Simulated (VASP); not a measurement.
# Gap of GaCuSe2, level by level, part 5 of 5

Which functional reproduces the measured band gap of GaCuSe2, and what does it cost? The start is a cell from a database of measured crystal structures.

VASP 6.6.1, plane waves and PAW; the level of theory is named at each step.

So far, least gap on mesh and path (eV): step 2 (bands, level LDA) 0.121; step 5 (bands, level r2SCAN) 0.630; step 6 (bands, level TB-mBJ) 1.13; step 7 (bands, level BLYP) 0.243; step 8 (bands, level TPSS) 0.365.

### Step 12. Bands with B3LYP

This step: B3LYP; plane waves and PAW (Ga_d, Cu, Se) (VASP 6.6.1).

B3LYP, with a fifth of exact exchange, was fitted to molecules.

INCAR reads:

```
SYSTEM = GaCuSe2
PREC = Accurate
ENCUT = 400
EDIFF = 1E-06
NELM = 100
ISMEAR = 0
SIGMA = 0.02
LREAL = .FALSE.
ALGO = Normal
LHFCALC = .TRUE.
AEXX = 0.2
GGA = B3
AGGAX = 0.72
AGGAC = 0.81
ALDAC = 0.19
LASPH = .TRUE.
NBANDS = 44
PRECFOCK = Fast
HFRCUT = -1
LORBIT = 11
LWAVE = .FALSE.
LCHARG = .FALSE.
KPAR = 8
```

POSCAR reads:

```
GaCuSe2
1.0
   -2.8095500000      2.8095500000      5.5130000000
    2.8095500000     -2.8095500000      5.5130000000
    2.8095500000      2.8095500000     -5.5130000000
Ga Cu Se
2 2 4
Direct
    0.5000000000      0.5000000000      0.0000000000
    0.2500000000      0.7500000000      0.5000000000
    0.0000000000      0.0000000000      0.0000000000
    0.7500000000      0.2500000000      0.5000000000
    0.3750000000      0.3756200000      0.5006200000
    0.6243800000      0.1250000000      0.9993800000
    0.8750000000      0.8743800000      0.4993800000
    0.1256200000      0.6250000000      0.0006200000
```

KPOINTS reads:

```
Automatic mesh
0
Gamma
4 4 4
0 0 0
```

KPOINTS_OPT reads:

```
Line mode
6
Line-mode
Reciprocal
  0.00000000   0.00000000   0.00000000 GAMMA
  0.00000000   0.00000000   0.50000000 X

  0.00000000   0.00000000   0.50000000 X
 -0.12985765   0.12985765   0.50000000 Y

 -0.12985765   0.12985765   0.50000000 Y
 -0.31492883   0.31492883   0.31492883 S

 -0.31492883   0.31492883   0.31492883 S
  0.00000000   0.00000000   0.00000000 GAMMA

  0.00000000   0.00000000   0.00000000 GAMMA
  0.50000000   0.50000000  -0.50000000 Z

  0.50000000   0.50000000  -0.50000000 Z
  0.31492883   0.68507117  -0.31492883 S1

  0.31492883   0.68507117  -0.31492883 S1
  0.00000000   0.50000000   0.00000000 N

  0.00000000   0.50000000   0.00000000 N
  0.25000000   0.25000000   0.25000000 P

  0.25000000   0.25000000   0.25000000 P
  0.50000000   0.50000000  -0.12985765 Y1

  0.50000000   0.50000000  -0.12985765 Y1
  0.50000000   0.50000000  -0.50000000 Z

  0.00000000   0.00000000   0.50000000 X
  0.25000000   0.25000000   0.25000000 P
```

Potentials, in the order of the species: Ga_d, Cu and Se (PBE family, release 64).

Run with:

```console
> mpirun -np 8 vasp_std
```

Numbers of over 12 decimals in the logs are rounded to 6 here.

The program printed:

```text
[banner, memory and clock lines left out]
running    8 mpi-ranks, on    1 nodes
[...]
[... a notice as in an earlier step ...]

 [... a notice as in an earlier step ...]

 LDA part: xc-table for (Slater(with rela. corr.)+VWN3), standard interpolation
 found WAVECAR, reading the header
 POSCAR, INCAR and KPOINTS ok, starting setup
[...]
HFRCUT set to (new)   13.854929
 reading WAVECAR
 the WAVECAR file was read successfully
 initial charge from wavefunction
 entering main loop
       N       E                     dE             d eps       ncg     rms          rms(c)
DAV:   1    -0.342205246074E+02   -0.34221E+02   -0.25591E+00  1792   0.359E+01    0.264E+00
DAV:   2    -0.340928274320E+02    0.12770E+00   -0.14408E+00  1540   0.308E+01    0.152E+00
DAV:   3    -0.341171690190E+02   -0.24342E-01   -0.18885E-01  1332   0.233E+00    0.104E+00
DAV:   4    -0.341119949404E+02    0.51741E-02   -0.32246E-02  1448   0.442E+00    0.657E-01
[...]
DAV:   8    -0.341120166639E+02    0.10131E-04   -0.52445E-05  1616   0.634E-02    0.791E-02
DAV:   9    -0.341120133481E+02    0.33158E-05   -0.60621E-06  1532   0.456E-02    0.456E-02
DAV:  10    -0.341120124517E+02    0.89642E-06   -0.33760E-06  1012   0.102E-02
   1 F= -.34112012E+02 E0= -.34112012E+02  d E =-.196205E-27
 Start KPOINTS_OPT (optional k-point list driver)
k-point batch [1-13\66]
       N       E                     dE             ncg
DAV:   1     0.566303115949E+04   -0.11077E+05     1204
DAV:   2    -0.309330147502E+04   -0.87563E+04     1184
DAV:   3    -0.465189097034E+04   -0.15586E+04     1304
DAV:   4    -0.478704072556E+04   -0.13515E+03     1544
DAV:   5    -0.479240166660E+04   -0.53609E+01     1696
DAV:   6    -0.479255819948E+04   -0.15653E+00     1784
DAV:   7    -0.479256132439E+04   -0.31249E-02     1824
DAV:   8    -0.479256137617E+04   -0.51786E-04     1704
DAV:   9    -0.479256137710E+04   -0.93247E-06     1016
k-point batch [14-26\66]
       N       E                     dE             ncg
DAV:   1     0.569122531046E+04   -0.61637E+04     1172
```

The job ended after 46 min (8 MPI ranks of Intel Xeon 6975P-C (Granite Rapids), shared host).

The run was cut off at its time limit.

More ranks or a longer limit would be the way on.

### Step 13. The ladder as a table

This step: ladder of functionals on one cell; plane waves and PAW (VASP 6.6.1).

No new run; the numbers come from the runs before.

A gap of 0 means none; cost is the wall time of each run, as given at its step, times its ranks, without the set-up around it. Results by level, by row:

| level | gap (eV) | least direct gap (eV) | pressure (GPa) | cost (core minutes) |
| --- | --- | --- | --- | --- |
| LDA | 0.121 | 0.121 | -2.92 | 9.47 |
| PBEsol | 0.178 | 0.178 | -0.77 | 10.1 |
| PBE | 0.25 | 0.25 | 2.8 | 10.1 |
| r2SCAN | 0.63 | 0.63 | 0.13 | 31.1 |
| TB-mBJ | 1.128 | 1.128 | - | 19.3 |
| BLYP | 0.243 | 0.243 | 6.94 | 12.1 |
| TPSS | 0.365 | 0.365 | 1.35 | 30.8 |

### Step 14. Results

```
gap, LDA    : 0.121 eV
gap, PBEsol : 0.178 eV
gap, PBE    : 0.250 eV
gap, r2SCAN : 0.630 eV
gap, TB-mBJ : 1.13 eV
gap, BLYP   : 0.243 eV
gap, TPSS   : 0.365 eV
```

What this shows: For GaCuSe2 the functional decides between a gap of 0.121 eV (LDA) and 1.13 eV (TB-mBJ), while across these levels the cost spans a factor of 3.3. No level that was run brings the gap within 0.15 eV of experiment (a bound picked here). The measured gap holds spin-orbit coupling, which only the runs so named include; it raises a p-like valence top, so a match without it is partly luck. All levels use one geometry and one mesh, kept coarse to afford the hybrids, so no gap here is fully converged. Costs come from a shared host. Not obtained: HSE06, because the run hit its time limit. Not obtained: HSEsol, because the run hit its time limit. Not obtained: B3LYP, because the run hit its time limit. Spin-orbit coupling is left out; it would split some degenerate bands. These are single-particle gaps of a static lattice, without excitons or temperature.

Computed beside measured:

| quantity | measured | LDA | PBEsol | PBE | r2SCAN | TB-mBJ | BLYP | TPSS |
| --- | --- | --- | --- | --- | --- | --- | --- | --- |
| band gap (least gap) (eV) | 1.7 | 0.12 (-1.58 eV) | 0.18 (-1.52 eV) | 0.25 (-1.45 eV) | 0.63 (-1.07 eV) | 1.13 (-0.57 eV) | 0.24 (-1.46 eV) | 0.37 (-1.33 eV) |

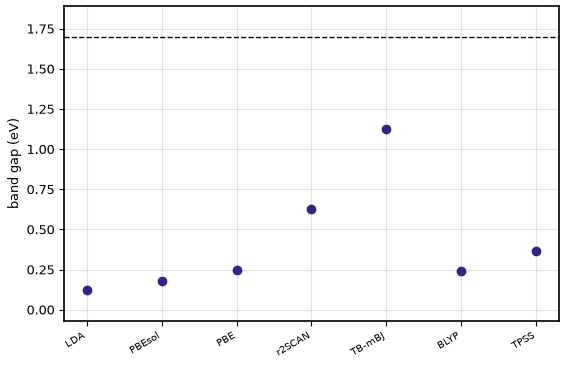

The band gap by level; the dashed line is the measured value.

Measured values from pmc:6251020 (2018).

Verdict: For the band gap, of the levels listed nearest comes TB-mBJ (-0.57 eV, a clear miss) and farthest LDA (-1.58 eV, a clear miss). Zero-point and thermal motion shift the measured gap. No cell relaxation is part of this session.

[Lines on the potential files, build, host, timing and source positions are cut from VASP's logs without a mark.]

[Logs are printed without paths, hosts, clocks, repeated set-up lines and the standing remarks that a program may print on its own settings, such as how far it seeks lower states.]

[Hosts, paths, dates, database ids (printed as entryN), source tags and the programs' standing remarks are cut or masked in the printed files.]

[A measured line is paired with the nearest computed mode of its activity, which favours agreement.]

[In band tables of VASP the shares of atoms and orbitals are scaled to a sum of 1 inside the atoms' spheres.]
